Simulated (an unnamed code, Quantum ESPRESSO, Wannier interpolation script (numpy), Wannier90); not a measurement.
# Spin Hall response of W, part 2 of 3

How well does W turn a charge current into a spin current?

Quantum ESPRESSO and Wannier90; PBE, plane waves, spinors with spin–orbit coupling; Wannier interpolation.

So far. Step 2 (SCF on spinors): The run, held to time reversal, converged; its Fermi energy lies at 22.66 eV on this program's zero.

### 7. Check of the interpolation

Level of this step: PBE plane-wave DFT on spinors with spin-orbit coupling, PseudoDojo norm-conserving fully relativistic potentials; Wannier interpolation (Wannier90).

Before any sum the model is held against the path.

w.win reads:

```
(the same file with)
geninterp = true
```

Started as:

```
$ OMP_NUM_THREADS=1 postw90.x w > geninterp.out
```

What it wrote:

```text
[excerpt: banners, tables of k-points and intermediate centres left out]
                                    SYSTEM
                                    ------
                              Lattice Vectors (Ang)
                    a_1    -1.582345   1.582345   1.582345
                    a_2     1.582345  -1.582345   1.582345
                    a_3     1.582345   1.582345  -1.582345
                   Unit Cell Volume:      15.84760  (Ang^3)
                        Reciprocal-Space Vectors (Ang^-1)
                    b_1     0.000000   1.985403   1.985403
                    b_2     1.985403   0.000000   1.985403
                    b_3     1.985403   1.985403   0.000000
 *----------------------------------------------------------------------------*
 |   Site       Fractional Coordinate          Cartesian Coordinate (Ang)     |
 +----------------------------------------------------------------------------+
 | w    1   0.00000   0.00000   0.00000   |    0.00000   0.00000   0.00000    |
 *----------------------------------------------------------------------------*
 *-------------------------------- POSTW90 -----------------------------------*
 |  Number of Wannier Functions               :                18             |
 |  Number of electrons per state             :                 1             |
 |  Scissor shift applied to conduction bands :             0.000             |
 |  Number of valence bands                   :       not defined             |
 |  Fermi energy (eV)                         :             0.000             |
 |  Output verbosity (1=low, 5=high)          :                 1             |
 |  Timing Level (1=low, 5=high)              :                 1             |
 |  Optimisation (0=memory, 3=speed)          :                 3             |
[... cut ...]
 |  Global interpolation k-points defined     :                 F             |
 *----------------------------------------------------------------------------*
 *----------------------------------------------------------------------------*
 *------------------------Generic Band Interpolation--------------------------*
 |  Compute Properties at given k-points      :                 T             |
 |  Calculate band gradients                  :                 F             |
 |  Write data into a single file             :                 T             |
 *----------------------------------------------------------------------------*
 *---------------------------------- K-MESH ----------------------------------*
 +----------------------------------------------------------------------------+
 |                    Distance to Nearest-Neighbour Shells                    |
 |                    ------------------------------------                    |
 |          Shell             Distance (Ang^-1)          Multiplicity         |
 |          -----             -----------------          ------------         |
 +----------------------------------------------------------------------------+
 | The b-vectors are chosen automatically                                     |
 | The following shells are used:                       1                     |
 +----------------------------------------------------------------------------+
 |                        Shell   # Nearest-Neighbours                        |
 |                        -----   --------------------                        |
 |                          1              12                                 |
 +----------------------------------------------------------------------------+
 | Completeness relation is fully satisfied [Eq. (B1), PRB 56, 12847 (1997)]  |
 +----------------------------------------------------------------------------+
 |                  b_k Vectors (Ang^-1) and Weights (Ang^2)                  |
 |                  ----------------------------------------                  |
 |            No.         b_k(x)      b_k(y)      b_k(z)        w_b           |
 |            ---        --------------------------------     --------        |
 +----------------------------------------------------------------------------+
 |                           b_k Directions (Ang^-1)                          |
 |                           -----------------------                          |
 |            No.           x           y           z                         |
 |            ---        --------------------------------                     |
 +----------------------------------------------------------------------------+
 Reading restart information from file w.chk :
 written on   at 19:22:35 ... done
 *---------------------------------------------------------------------------*
 |                      Generic Band Interpolation routines                  |
 *---------------------------------------------------------------------------*
 |                                All done.                                  |
 *---------------------------------------------------------------------------*
 All done: postw90 exiting
```

Hardware: 1 MPI rank of Arm Neoverse N1, shared host.

Wannier model against the run's bands. The electronic bands at the labelled points (eV, zero at the Fermi level; # counts the bands kept):

```
point     #3     #4     #5     #6     #7     #8    #9   #10
    Γ  -1.52  -1.52  -1.52  -1.52  -1.01  -1.01  2.23  2.23
    H  -5.94  -5.94   4.86   4.86   4.86   4.86  5.59  5.59
    N  -3.68  -3.68   0.47   0.47   2.05   2.05  3.18  3.18
    Γ  -1.52  -1.52  -1.52  -1.52  -1.01  -1.01  2.23  2.23
    P  -2.93  -2.93  -2.93  -2.93   3.29   3.29  3.29  3.29
    H  -5.94  -5.94   4.86   4.86   4.86   4.86  5.59  5.59
```

The same for DFT:

```
point     #3     #4     #5     #6     #7     #8    #9   #10
    Γ  -1.52  -1.52  -1.52  -1.52  -1.01  -1.01  2.23  2.23
    H  -5.94  -5.94   4.86   4.86   4.86   4.86  5.59  5.59
    N  -3.68  -3.68   0.47   0.47   2.05   2.05  3.07  3.07
    Γ  -1.52  -1.52  -1.52  -1.52  -1.01  -1.01  2.23  2.23
    P  -2.89  -2.89  -2.89  -2.89   3.24   3.24  3.24  3.24
    H  -5.94  -5.94   4.86   4.86   4.86   4.86  5.59  5.59
```

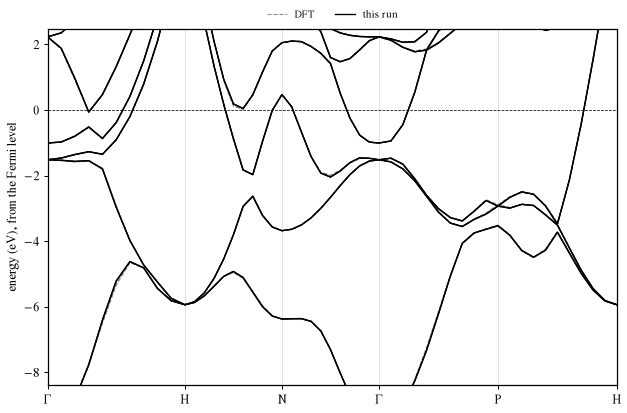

Electronic bands along the path; dashed: DFT.

This step gave:

```
miss along the path near the Fermi energy, r.m.s.  : 0.0158 eV
miss along the path near the Fermi energy, largest : 0.0608 eV
```

### 8. Sums over the zone

The spin Berry curvature peaks sharply where spin–orbit coupling splits states near the Fermi energy, so the sum is repeated on finer meshes, and a temperature smooths the occupation step.

A script takes Wannier90's subspace and gauge as they are, with no iterations of its own, and reads the exact spin matrices. Pairs of states closer than 0.02 eV are damped in the spin and orbital sums (the key broadening serves the optics alone). Meshes are rounded to multiples of the Wannier mesh, and the results are averaged over the point group, which imposes its zeros and equalities. The key l_leaves_out drops the listed p shells from the orbital operator. 

berry.in reads:

```
seed = w
model = wannier90
reduce_mesh = true
fermi_energy = 22.66284
temperature = 300
threads = 4
electrons = 6
meshes = 42 42 42  96 96 96  138 138 138
outer_window = 12.73 64.8
frozen_window = 12.73 25.66
l_leaves_out = 2  # p shells of the metals
broadening = 0.05
```

Started as:

```
$ python berry.py berry.in
```

What it wrote:

```text
Wannier interpolation of Berry-phase quantities

 bands 38, functions 18, k-points 216 (6 6 6), neighbours 12
 states in the outer window: 30 to 36; frozen: 4 to 12
 subspace: Omega_I = 16.6948 A^2 [...]; least singular value of the projections 4.18e-02; [...]; share on the trial orbitals 0.9707
 total spread 28.5361 A^2
   n      centre (A)                     spread (A^2)
   1    0.0000    0.0000    0.0000     2.1018
   2    0.0000    0.0000    0.0000     2.1018
   3    0.0000    0.0000    0.0000     2.2661
   4    0.0000    0.0000    0.0000     2.2661
   5    0.0000    0.0000    0.0000     2.2662
   6    0.0000    0.0000    0.0000     2.2662
[...]
sums are averaged over 96 operations of the point group (48 with time reversal)
 Fermi level of the model for 6 electrons at 300 K: 22.5875 eV (-75 meV from the typed one)
 model ready after 8 s

 anomalous Hall conductivity at the Fermi level (S/cm)
   mesh            T = 0: yz          zx          xy    |  T: yz          zx          xy       seconds   points summed
   42   42   42          0.0         0.0         0.0  |         0.0         0.0         0.0      21.6     74088
   96   96   96          0.0         0.0         0.0  |         0.0         0.0         0.0       9.5     31320
  138  138  138          0.0         0.0         0.0  |         0.0         0.0         0.0      21.8     78624
 mesh 42 42 42: spin Hall z:xy x:yz y:zx    -809.3    -809.3    -809.3; orbital    4566.6    4566.6    4566.6; Nernst   0.000   0.000   0.000
 mesh 96 96 96: spin Hall z:xy x:yz y:zx    -810.6    -810.6    -810.6; orbital    4565.2    4565.2    4565.2; Nernst   0.000   0.000   0.000
 mesh 138 138 138: spin Hall z:xy x:yz y:zx    -810.2    -810.2    -810.2; orbital    4565.6    4565.6    4565.6; Nernst   0.000   0.000   0.000
 largest part removed by the averaging on the shifted mesh 42 42 42 (noise of model and mesh): ahc 0, shc 2, ohc 18

 at the Fermi level, T = 300 K: states below 6.000, density of states 0.374 /eV a cell
[...]
plasma energies xx yy zz (eV):    6.874    6.874    6.874
[...]
spin Hall conductivity ((hbar/e) S/cm); rows current, columns field
   x         0.0        0.0        0.0
             0.0        0.0     -810.2
             0.0      810.2        0.0
   y         0.0        0.0      810.2
             0.0        0.0        0.0
          -810.2        0.0        0.0
   z         0.0     -810.2        0.0
           810.2        0.0        0.0
             0.0        0.0        0.0
 orbital (atom-centred) Hall conductivity ((hbar/e) S/cm); rows current, columns field
   x         0.0        0.0        0.0
             0.0        0.0     4565.6
             0.0    -4565.6        0.0
   y         0.0        0.0    -4565.6
             0.0        0.0        0.0
          4565.6        0.0        0.0
   z         0.0     4565.6        0.0
         -4565.6        0.0        0.0
             0.0        0.0        0.0
[...]
done after 61 s
```

It took 62 s on 4 threads; peak memory 0.33 GiB; 3.9 min of CPU time.

Counting electrons on the dense mesh moves the Fermi energy by -75 meV from the typed one; the mesh and smearing of the self-consistent run and the miss of the model all enter. All sums of the script use the moved value.

The model follows the run's bands within 1.5 eV of the Fermi energy to 16 meV r.m.s. and 61 meV at worst, inside the 50 and 400 meV that were set as limits.

On the meshes from coarse to fine the spin Hall component z:xy at 300 K reads -809, -811 and -810 (hbar/e) S/cm. The last step changes it by under 1 %, so at the Fermi energy the sum has settled for this model.

T = 300 K, mesh [138, 138, 138]. The spin Hall conductivity, z:xy = x:yz = y:zx by shift of the Fermi energy, zero at the neutral filling:

```
shift of the Fermi energy (eV)  spin Hall conductivity, z:xy = x:yz = y:zx ((hbar/e) S/cm)
                          -1.4                                                        -724
                          -1.2                                                        -909
                          -1.0                                                       -1039
                          -0.8                                                       -1098
                          -0.6                                                       -1033
                          -0.4                                                        -963
                          -0.2                                                        -887
                           0.0                                                        -810
                           0.2                                                        -736
                           0.4                                                        -619
                           0.6                                                        -518
                           0.8                                                        -443
                           1.0                                                        -390
                           1.2                                                        -349
                           1.4                                                        -316
```

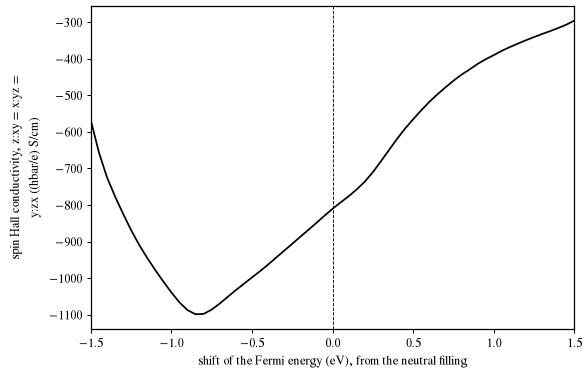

Spin Hall conductivity, z:xy = x:yz = y:zx against shift of the Fermi energy.

Lorentzian half width 0.05 eV; sound only where both levels lie in the frozen window. Interband conductivity, Re xx = Re yy = Re zz against photon energy:

```
photon energy (eV)  interband conductivity, Re xx = Re yy = Re zz (S/cm)
             0.000                                                   297
             0.500                                                  1198
             1.000                                                  4058
             1.500                                                  4540
             2.000                                                  7170
             2.500                                                  7871
             3.000                                                  8771
             3.500                                                  9860
             4.000                                                  9836
             4.500                                                 11162
             5.000                                                 15530
             5.500                                                 19056
             6.000                                                 10989
```

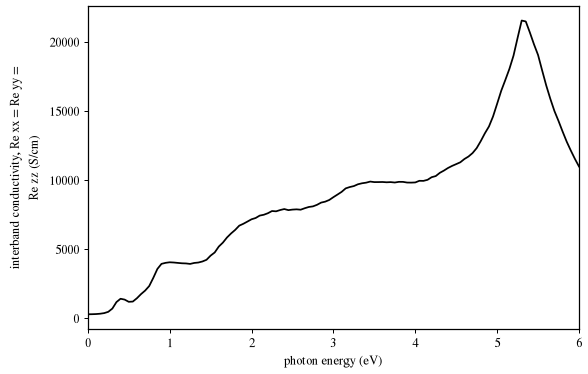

Interband conductivity, Re xx = Re yy = Re zz against photon energy.

(Part 2 of 3 ends here.)

[Logs and program files are shortened in this print: banners, set-up blocks, solver, clock and traceback lines can be left out without a mark of their own.]

[Logs are printed without paths, hosts, clocks, repeated set-up lines and the standing remarks that a program may print on its own settings, such as how far it seeks lower states.]

[Hosts, paths, dates, database ids (printed as entryN), source tags and the programs' standing remarks are cut or masked in the printed files.]

[Where a cell is said to come from a database of computed structures, the database is the Materials Project.]

[Lattice constants of own cells that a recipe calls measured were typed without a cited source.]

[This study's Quantum ESPRESSO runs used version 7.5.]
